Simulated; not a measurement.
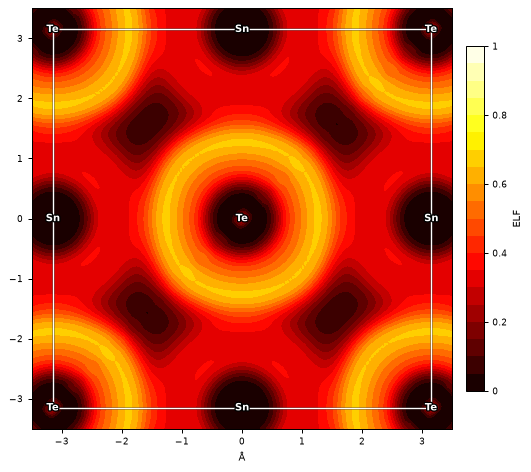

*SnTe. Electron localisation function on the (100) plane of the conventional cell.*

Space group Fm-3m.

Method: the program Kohn-Sham DFT of a periodic cell, r2SCAN-EpsX, built-in PAW.

> What does the map show?

The plane passes through Te and Sn nuclei.
Sn–Te (3.15 Å): the ELF peaks at about 0.65 in the valence shell of Te, 1.3 Å from its nucleus, and drops to about 0.30 between the two atoms.

Time and hardware: the run behind this (2 atoms in its input) took 5.5 min of wall time on 2 threads of Arm Neoverse V2. The host was shared with other jobs. The program was a development build.
